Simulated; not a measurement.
# ZnS (F-43m): the host for defect calculations

Before any defect goes in: ZnS (F-43m) at rest, and how it screens a charge.

Main program and level: unnamed code; plane-wave PAW DFT, r2SCAN; relaxation of the host's cell and atoms; PAW set soft_1, in the first sound run; inputs show where later runs differ.

## (1) The structure

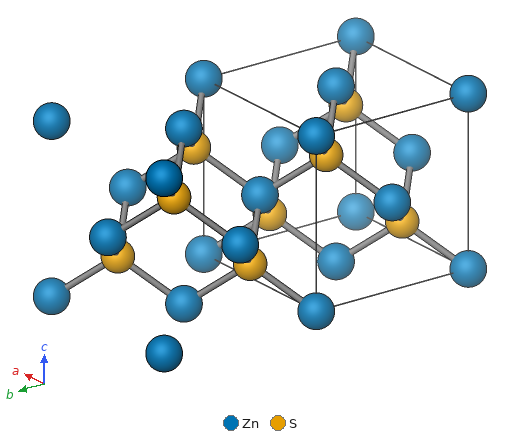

The starting structure, seen from a free direction (zinc blue, sulfur orange). 1×2×1 cells are drawn. This picture shows the conventional cell, with its axes. Bonds to atoms that aren't drawn are left out. Some periodic images of atoms are drawn too.

## (2) Host cell relaxation

Lattice and positions are set free, within the symmetry that the program keeps.

Contents of cell/input.yaml:

```yaml
crystal:
  lattice:
    - [0.0, 2.6936829, 2.6936829]
    - [2.6936829, 0.0, 2.6936829]
    - [2.6936829, 2.6936829, 0.0]
  atoms:
    - { symbol: Zn, position: [0.0, 0.0, 0.0] }
    - { symbol: S, position: [0.75, 0.75, 0.75] }
basis:
  ecutwfc: 500
  xc_grid: 2
hamiltonian:
  xc: r2scan
  pseudopotentials: { kind: paw, paw: { folder: soft_1 } }
kpoints:
  mp_grid: { grid: [9, 9, 9] }
scf:
  occupations: { method: fixed }
  max_iter: 100
relax:
  f_tol: 0.005
  max_steps: 60
  cell: {}
output:
  forces: true
  stress: true
checkpoint:
  write: "../cell.run"
  compress: false
  write_wavefunctions: false
  write_every: 100000
```

The run is started by

```console
$ dft run input.yaml --threads 32 --pin off --max-ram 84787MiB --backend cuda --events-out ev --progress --plain --runs-dir out --max-vram 78GiB
```

Numbers of over 12 decimals in the logs are rounded to 6 here.

Output:

```text
[... repeated set-up lines and file paths are left out, and long positions are rounded to six places ...]
Engine: dft, aarch64-unknown-linux-gnu
Pseudopotentials: kind: paw
Pseudopotential: Zn, paw, valence charge 12, recommended cutoff 500 eV (meta_gga), soft_1/Zn.paw
Pseudopotential: S, paw, valence charge 6, recommended cutoff 500 eV (meta_gga), soft_1/S.paw
Functional definition: r2SCAN
  parameter k0 = 0.174
  parameter k1 = 0.065
  parameter a1 = 4.9479
  exchange = r2scan_x(k0 = k0, k1 = k1, a1 = a1)
  correlation = r2scan_c
[...]
Crystal: 2 atoms, lattice volume = 39.090 Å³
Basis set: ecut = 500 eV, 965 PW (Γ), exchange–correlation on 60×60×60 points (8 copies of the dense FFT grid, shifted against one another)
Bands: 13, of which v1, the nominal top of the filled ones, is band 9 counted from 1 (8 counted from 0)
Symmetry: 24 space group operations
Space group: F-43m (ITA 216), of the structure as read, at distance tolerance 3.4e-5 Å
k-points: 35 of 729 (time reversal used)
Non-local potential: Zn, projectors of the file, l = 0: 2, l = 1: 2, l = 2: 3, l = 3: 1
Non-local potential: S, projectors of the file, l = 0: 2, l = 1: 2, l = 2: 1
PAW form: soft (Blöchl's): semilocal exchange-correlation on the pseudo side does not see the compensation charge
PAW frozen core: Zn, regenerated for the run's functional (the file was generated under x = pbe(κ = 0.804, μ = 0.219515), c = pbe(β = 0.066725))
PAW frozen core: S, regenerated for the run's functional (the file was generated under x = pbe(κ = 0.804, μ = 0.219515), c = pbe(β = 0.066725))
PAW one-centre angular grid: Zn, 590 points (default); XC on 160 Gauss nodes
PAW one-centre angular grid: S, 302 points (default); XC on 160 Gauss nodes
Initial density: superposition of atomic densities (chi_scale 0.1, normalization cell, long waves kept (reshape's long-wave potential 0.00 eV rms))
Initial wavefunctions: pseudopotential atomic-orbital guess
[...]
Functional: x = r2scan, c = r2scan; τ floored in thin density (d = 2e-4 eV/Å³)
SCF iter   1: F=—  HF=-4233.503194 eV  |Δ(HF+E_count)|=         —  Δρ=5.35e-2  dr2=5.90e-1  dr2_τ=1.41e-2  Hψ=2714
preconditioner: auto → none  [insulator: Δε(μ)=2.791 eV  Ē_g=13.434 eV  n_scr=14 (ndim 8)  ℏωp=25.2 eV  f_vac=0.000  ε∞_Penn≈4.5]
SCF iter   2: F=—  HF=-4233.459638 eV  |Δ(HF+E_count)|=   4.36e-2  Δρ=1.59e-2  dr2=6.35e-2  dr2_τ=1.45e-3  Hψ=1103
[...]
SCF iter   7: F=-4233.452042 eV  HF=-4233.452042 eV  |Δ(HF+E_count)|=   1.31e-7  Δρ=8.59e-6  dr2=1.42e-8  dr2_τ=6.97e-10  Hψ=1888
SCF 1 converged in 7 iterations: F = -4233.452042 eV  dr2 = 1.42e-8
  greatest PAW one-centre occupation: 0.983 electrons in one spin orbital (limit 2), on the Zn atom at site 0 (counted from 0), in its partial waves of l = 2
relax step   1: F+E_penalty+E_count = -4233.45204195 eV  Δ(F+E_penalty+E_count) = +0.000e0 eV  max|allowed force component| = 1.388e-16 eV/Å  Δτ_max = 0.0000 Å  P = +0.130 GPa  Ω = 39.090 Å³  (7 SCF iters, dr2 threshold 1.00e-7 eV, accepted)
[... the SCF cycles and remarks between the steps are left out from here to the last step ...]
relax step   2: F+E_penalty+E_count = -4233.45205112 eV  Δ(F+E_penalty+E_count) = -9.165e-6 eV  max|allowed force component| = 6.014e-17 eV/Å  Δτ_max = 0.0000 Å  P = +0.053 GPa  Ω = 39.129 Å³  energy of the carried Pulay correction = -1.273e-5 eV  (3 SCF iters, dr2 threshold 4.23e-8 eV, accepted)
relax step   3: F+E_penalty+E_count = -4233.45204682 eV  Δ(F+E_penalty+E_count) = +4.297e-6 eV  max|allowed force component| = 6.303e-17 eV/Å  Δτ_max = 0.0000 Å  P = +0.001 GPa  Ω = 39.155 Å³  energy of the carried Pulay correction = -2.138e-5 eV  (4 SCF iters, dr2 threshold 6.91e-9 eV, accepted)
[...]
iter 1 solved again at ethr=2.76e-7 eV; its pass at ethr=3.10e-3 eV (dr2=4.97e-5 eV) is discarded
SCF iter   1: F=—  HF=-4233.452029 eV  |Δ(HF+E_count)|=         —  Δρ=6.66e-6  dr2=8.84e-9  dr2_τ=6.61e-10  Hψ=4115
eigensolver tolerance schedule: the retry pair's looser diagonalisation over-reported the residual by 5621.27 of it (diagonalisation noise at 1.00 of the residual, at the tolerance the schedule requests for it); [...]
[...]
SCF iter   2: F=—  HF=-4233.452065 eV  |Δ(HF+E_count)|=   3.65e-5  Δρ=1.42e-6  dr2=5.07e-10  dr2_τ=2.32e-10  Hψ=1090
SCF iter   3: F=—  HF=-4233.452065 eV  |Δ(HF+E_count)|=  4.91e-11  Δρ=1.49e-6  dr2=3.52e-10  dr2_τ=1.55e-11  Hψ=768
SCF iter   4: F=—  HF=-4233.452065 eV  |Δ(HF+E_count)|=  6.00e-11  Δρ=5.78e-7  dr2=1.24e-10  dr2_τ=8.77e-12  Hψ=735
SCF iter   5: F=-4233.452065 eV  HF=-4233.452065 eV  |Δ(HF+E_count)|=  5.46e-11  Δρ=1.62e-7  dr2=5.27e-12  dr2_τ=8.46e-13  Hψ=3579
SCF 4 converged in 5 iterations: F = -4233.452065 eV  dr2 = 5.27e-12
relax step   4: F+E_penalty+E_count = -4233.45206508 eV  Δ(F+E_penalty+E_count) = -1.826e-5 eV  max|allowed force component| = 6.939e-17 eV/Å  Δτ_max = 0.0000 Å  P = +0.001 GPa  Ω = 39.155 Å³  stress off target by 1.17e-3 GPa  SCF on the basis re-selected at this cell (its energy is not comparable with the rows above)  (5 SCF iters)
basis re-selected at this cell: Δ(F+E_penalty+E_count) = -1.826e-5 eV, ΔP = +0.001 GPa vs the last step (what re-selecting the basis moved, of the pressure what is left beyond the Pulay correction that the steps carried, after the strain that the cell walked [...]
SCF converged after 5 iterations
Free energy (F): -4233.452065 eV
Harris-Foulkes:  -4233.452065 eV  (|F-HF|=3.64e-12)
Internal energy: -4233.452065 eV  (E = F + TS)
E sigma→0 (E₀):  -4233.452065 eV
Fermi energy:    5.590570 eV
--- Per-component energies (eV) ---
  E_band       = -1.603522
  E_kinetic    = 251.814457
  E_local      = -2269.694405  (includes V_loc(G=0)·N_el)
  E_nonlocal   = 860.787904
  E_hartree    = 867.778651
  E_xc         = -153.912418
  E_vxc        = -140.429735  (∫ρ·V_xc dr)
  E_paw        = -2533.374301  (= ΣΔE_a)
  E_vpaw       = -446.455436  (= ΣTr[D̂ρ^β])
  E_aug_tail   = 0.000068  (compensation charges beyond the density's cutoff)
  E_vtau       = 6.816389  (kinetic-family band-sum trace: ∫τ·v_τ [+ j·A + Jᵃ·Aᵃ] dr)
  E_ewald      = -1256.559637
  E_core_change = -0.292384  (= ΣΔE_core)
  E_smearing   = -0.000000  (= −TS)
  E_closure    = 0.000000  (closes the sum)
  Σ components = -4233.452065   (vs F -4233.452065, Δ=0.00e0)
--- Forces (eV/Å), atoms counted from 1 ---
  atom   1  Zn    -0.00000000     0.00000000     0.00000000
  atom   2  S      0.00000000    -0.00000000    -0.00000000
  max |Σ_I F_I| component: 5.55e-17 eV/Å
--- Stress (GPa, compression-positive) ---
        0.001168      -0.000000      -0.000000
       -0.000000       0.001168      -0.000000
       -0.000000       0.000000       0.001168
  P = ⅓ Tr σ = 0.0012 GPa (0.012 kbar)
--- Band table (eV; the first three rows and the last of 35) ---
  k-point 0: bands = ["-8.1479", "-0.9406", "-0.9406", "-0.9406", [... 5 left out ...] "8.2877", "12.4502", "12.4502", "12.4502"]
  k-point 1: bands = ["-8.0507", "-0.9389", "-0.9227", "-0.9227", [... 5 left out ...] "8.9626", "12.3549", "12.6649", "12.6649"]
  [... further k-points left out ...]
--- Relaxed structure (3 steps of the walk, 3 accepted, 1 SCFs on fresh bases) ---
  F+E_penalty+E_count = -4233.45206508 eV   max|allowed force component| = 6.939e-17 eV/Å   (the final SCF, on the basis selected at the relaxed cell)
  cell:  # Å, volume = 39.1547 Å³
    - [0, 2.695161, 2.695161]
    - [2.695161, 0, 2.695161]
    - [2.695161, 2.695161, 0]
  atoms:
    - { symbol: Zn, position: [0, 0, 0] }
    - { symbol: S, position: [0.75, 0.75, 0.75] }
```

The job ended after 2.4 s (1 × NVIDIA GB200 with 32 threads of Arm Neoverse V2, shared host; peak memory 0.97 GiB).

Little changed from the start: no atom moved by 0.005 Å and no cell edge by 0.1 %.

Numbers from this step:

```yaml
pressure: 0.001168 GPa
```

## (3) Dielectric tensors of the host

The response to a uniform electric field gives the electronic dielectric tensor.

This step: plane-wave PAW DFPT, PBEsol; dielectric tensors, Born charges and zone-centre modes of the host; PAW set soft_1.

Contents of eps/input.yaml:

```yaml
crystal:
  lattice:
    - [0.0, 2.6951612582, 2.6951612582]
    - [2.6951612582, 0.0, 2.6951612582]
    - [2.6951612582, 2.6951612582, 0.0]
  atoms:
    - { symbol: Zn, position: [0.0, 0.0, 0.0] }
    - { symbol: S, position: [0.75, 0.75, 0.75] }
basis:
  ecutwfc: 420
hamiltonian:
  xc: pbesol
  pseudopotentials: { kind: paw, paw: { folder: soft_1 }, xc_functional: pbe }
kpoints:
  mp_grid: { grid: [8, 8, 8] }
scf:
  occupations: { method: fixed }
  max_iter: 100
phonons:
  method: dfpt
  dielectric: true
  rigid_motions: translations
```

Output:

```text
[...]
device memory: the entry about to start is reckoned to put 1.4 GiB on a device that reports 169.2 GiB free (of which the cap on the GPU budget leaves the run 78.0 GiB)
GPU FFT provider: cuFFT
GPU libraries: cuBLAS 13.8.1, cuFFT 12.4.0, cuSOLVER 12.3.2
GPU matrix products: emulated (plane waves: as basis.precision tells), large ones in fixed point in workspaces of 1.00 GiB
Crystal: 2 atoms, lattice volume = 39.155 Å³
Basis set: ecut = 420 eV, 749 PW (Γ), exchange–correlation on 54×54×54 points (8 copies of the dense FFT grid, shifted against one another)
Bands: 13, of which v1, the nominal top of the filled ones, is band 9 counted from 1 (8 counted from 0)
Symmetry: 24 space group operations
k-points: 95 of 512 (irreducible under 4 space group operations, time reversal used)
[...]
GPU buffer pool allocated for 19683 grid points (all kernels)
GPU transforms: local potential and band sums: pruned to the plane-wave sphere, on 25×25×25
[...]
SCF iter   1: F=—  HF=-4167.522020 eV  |Δ(HF+E_count)|=         —  Δρ=3.86e-2  dr2=3.30e-1  Hψ=7356
[...]
SCF iter   9: F=-4167.437280 eV  HF=-4167.437280 eV  |Δ(HF+E_count)|=  9.73e-11  Δρ=1.69e-7  dr2=7.37e-12  Hψ=9703
SCF 1 converged in 9 iterations: F = -4167.437280 eV  dr2 = 7.37e-12
[...]
the response reads at least the filled bands of the reference SCF and the lowest empty band at each k-point, and that SCF's band table does not vouch for those bands. The notice of the band table in this run's record says why
DFPT response loops at Γ: preconditioner auto → none (the input reference at scf.mixing.eps_inf says where Resta's filter doesn't serve); β = 0.50; Broyden in place of MSR1
── the response to a field inside a basis, on 8×8×8 k-points: an SCF that follows is theirs, and a resumed run solves both again ──
Bands: 10, of which v1, the nominal top of the filled ones, is band 9 counted from 1 (8 counted from 0)
k-points: 60 of 512 (irreducible under 6 space group operations, time reversal used)
[...]
Eigensolver: Dense (60 Hₖ)
SCF iter   1: F=—  HF=-4167.438015 eV  |Δ(HF+E_count)|=         —  Δρ=3.20e-4  dr2=1.37e-5
[...]
SCF iter   4: F=-4167.438011 eV  HF=-4167.438011 eV  |Δ(HF+E_count)|=   1.17e-5  Δρ=1.70e-5  dr2=5.57e-8
SCF 1 converged in 4 iterations: F = -4167.438011 eV  dr2 = 5.57e-8
[...]
WARN: field response: ε∞ stands inside a basis, on 8×8×8 points; [...]
SCF converged after 9 iterations
Free energy (F): -4167.437280 eV
[...]
Internal energy: -4167.437280 eV  (E = F + TS)
E sigma→0 (E₀):  -4167.437280 eV
Fermi energy:    5.769627 eV
[...]
--- Band table (eV; the first three rows and the last of 95) ---
[...]
[... further k-points left out ...]
--- Phonons (Γ-DFPT): 2 representative perturbations + reference, on 95 of 512 k-points (Σ response iterations 11) ---
  k mesh reduced under 4 symmetry operations, with k and −k counted as one. Each operation leaves every solved perturbation unchanged. A smaller set is not considered because the run solves the response to a homogeneous field
  ASR residual: 1.305e-4 → 0.000e0 eV/Å²; symmetrization residual: 7.289e-6 eV/Å²
  ASR residual per site (eV/Å²): 1.31e-4 1.16e-4
  Γ frequencies (cm⁻¹): 0.00 0.00 0.00 269.49 269.49 269.49
  ε∞ (high-frequency dielectric tensor):
        6.093818    -0.000000    -0.000000
       -0.000000     6.093818     0.000000
       -0.000000     0.000000     6.093818
  ε⁰ (static dielectric tensor: ions relaxed, cell fixed):
        9.210369    -0.000000     0.000000
       -0.000000     9.210369     0.000000
        0.000000     0.000000     9.210369
  ε⁰ − ε∞ (ionic part):
        3.116551    -0.000000     0.000000
       -0.000000     3.116551     0.000000
        0.000000     0.000000     3.116551
  softest optical mode at Γ: 269.49 cm⁻¹; the repairs (sum rule, projections) moved no ω² at Γ by more than (1.16 cm⁻¹)²
  Born effective charges Z* (e; rows j = field, columns β = displacement):
    site 0:
         1.96829   -0.00000    0.00000
        -0.00000    1.96829    0.00000
         0.00000    0.00000    1.96829
    site 1:
        -1.96829    0.00000   -0.00000
         0.00000   -1.96829   -0.00000
        -0.00000   -0.00000   -1.96829
  Z* charge neutrality: 3.054e-4 e pre-enforcement
  solved inside a basis spanned on kpoints, on 8×8×8 k-points, its susceptibility summed on 12×12×12: ε∞ is read to err by 1.6e-2, Z* by 1.3e-2 e (field_mesh: kpoints solves on kpoints); Z* is corrected for what the basis lacks
  optical modes at Γ without the LO–TO term, one row a degenerate level:
      ω (cm⁻¹)  modes    IR ((D/Å)²/amu)
        269.49      3            12.4650
  optical modes at Γ + LO–TO along q̂ = [1.0000, 0.0000, 0.0000]:
      ω (cm⁻¹)  modes    IR ((D/Å)²/amu)
        269.49      2             8.3100
        331.31      1             4.1550
  optical modes at Γ + LO–TO along q̂ = [0.0000, 1.0000, 0.0000]:
      ω (cm⁻¹)  modes    IR ((D/Å)²/amu)
        269.49      2             8.3100
        331.31      1             4.1550
  optical modes at Γ + LO–TO along q̂ = [0.0000, 0.0000, 1.0000]:
      ω (cm⁻¹)  modes    IR ((D/Å)²/amu)
        269.49      2             8.3100
        331.31      1             4.1550
```

It took 7.2 s on 1 × NVIDIA GB200 with 32 threads; peak memory 1.4 GiB.

Electronic dielectric tensor:

```
6.09 0.00 0.00
0.00 6.09 0.00
0.00 0.00 6.09
```

Static dielectric tensor:

```
9.21 0.00 0.00
0.00 9.21 0.00
0.00 0.00 9.21
```

The electronic dielectric tensor is isotropic, 6.09. The static dielectric tensor is isotropic, 9.21.

## (4) Host on a dense mesh

This step: plane-wave PAW DFT, r2SCAN; single point of the defect-free host, a test of the k-point sampling; PAW set soft_1.

Contents of dense/input.yaml:

```yaml
crystal:
  lattice:
    - [0.0, 2.6951612582, 2.6951612582]
    - [2.6951612582, 0.0, 2.6951612582]
    - [2.6951612582, 2.6951612582, 0.0]
  atoms:
    - { symbol: Zn, position: [0.0, 0.0, 0.0] }
    - { symbol: S, position: [0.75, 0.75, 0.75] }
basis:
  ecutwfc: 500
  xc_grid: 2
hamiltonian:
  xc: r2scan
  pseudopotentials: { kind: paw, paw: { folder: soft_1 } }
kpoints:
  mp_grid: { grid: [9, 9, 9] }
scf:
  occupations: { method: fermi_dirac, width: 0.01 }
  max_iter: 100
  lower_state_search: "off"
checkpoint:
  write: "../dense.run"
  compress: false
  write_wavefunctions: false
  write_every: 100000
```

Output:

```text
[...]
GPU FFT provider: cuFFT
GPU libraries: cuBLAS 13.8.1, cuFFT 12.4.0, cuSOLVER 12.3.2
[...]
Crystal: 2 atoms, lattice volume = 39.155 Å³
Basis set: ecut = 500 eV, 965 PW (Γ), exchange–correlation on 60×60×60 points (8 copies of the dense FFT grid, shifted against one another)
Bands: 13, of which v1, the nominal top of the filled ones, is band 9 counted from 1 (8 counted from 0)
Symmetry: 24 space group operations
[...]
k-points: 35 of 729 (time reversal used)
[...]
GPU buffer pool allocated for 27000 grid points (all kernels)
GPU transforms: local potential: pruned to the plane-wave sphere, on 27×27×27; band sums: pruned to the plane-wave sphere, on 30×30×30
[...]
SCF iter   1: F=-4233.257686 eV  HF=-4233.503363 eV  |Δ(HF+E_count)|=         —  Δρ=5.35e-2  dr2=5.90e-1  dr2_τ=1.40e-2  Hψ=3529
[...]
SCF iter   7: F=-4233.452065 eV  HF=-4233.452065 eV  |Δ(HF+E_count)|=   1.43e-7  Δρ=9.14e-6  dr2=1.76e-8  dr2_τ=6.78e-10  Hψ=1238
SCF 1 converged in 7 iterations: F = -4233.452065 eV  dr2 = 1.76e-8
[...]
SCF converged after 7 iterations
Free energy (F): -4233.452065 eV
[...]
Internal energy: -4233.452065 eV  (E = F + TS)
E sigma→0 (E₀):  -4233.452065 eV
Fermi energy:    6.944665 eV
[...]
```

It took 0.96 s on 1 × NVIDIA GB200 with 32 threads; peak memory 1.1 GiB; 2.1 s of CPU time.

[end of part 1 of 2]

[Logs are printed without paths, hosts, clocks, repeated set-up lines and the standing remarks that a program may print on its own settings, such as how far it seeks lower states.]

[Hosts, paths, dates, database ids (printed as entryN), source tags and the programs' standing remarks are cut or masked in the printed files.]

[Runs of the host that timed out are not shown.]

[For some hosts the program warned that the k-mesh of the response run may be too coarse for force constants and the static dielectric constant; such warnings are not always shown.]
